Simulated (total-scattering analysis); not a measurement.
# Liquid Fe₄₇Co₅₃: neighbours and angles

The sample is liquid Fe₄₇Co₅₃ at 2070 K, 2400 atoms in a periodic box. The method: classical molecular dynamics, 2NN MEAM potential (Wang, Kwon, Kim and Lee, npj Comput. Mater. 9, 60 (2023)). The density is 7.31 g/cm³. All curves are averages over 8.0 ps. How it was made: 2400 atoms placed at random at 7.41 g/cm³, melted at 2440 K for 8 ps, cooled at 200 K/ps. Whether it lies above its melting point isn't tested.

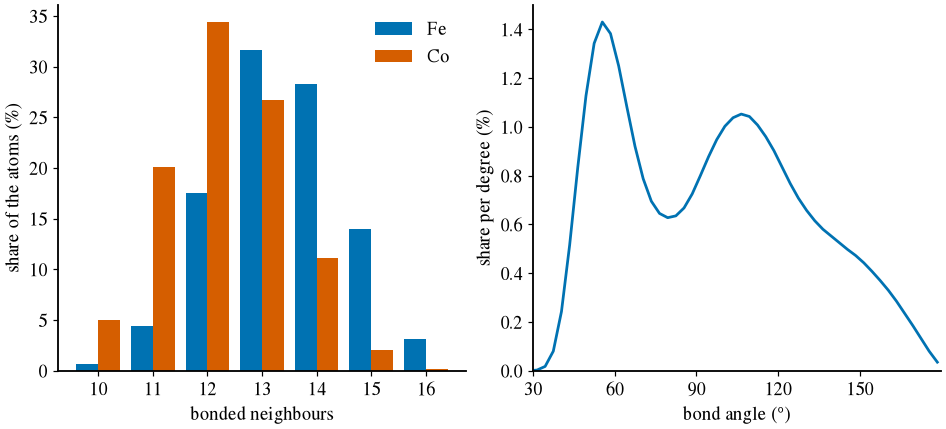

Two atoms count as bonded up to 3.56 Å for Fe–Fe, 3.48 Å for Fe–Co and 3.34 Å for Co–Co, each the first minimum of its pair function. 32 % of the Fe atoms have 13 neighbours (13.39 on average). 34 % of the Co atoms have 12 neighbours (12.23 on average). The angles between two bonds at an atom cluster around 56° and 107°. An angle near 60° belongs to three atoms that are all neighbours of one another, as in dense packings.

Measured cost: 7.4 min on 1 thread of Arm Neoverse V2, shared host (LAMMPS, dynamics of 12527 steps in all, Fe569Co631, 2400 atoms).
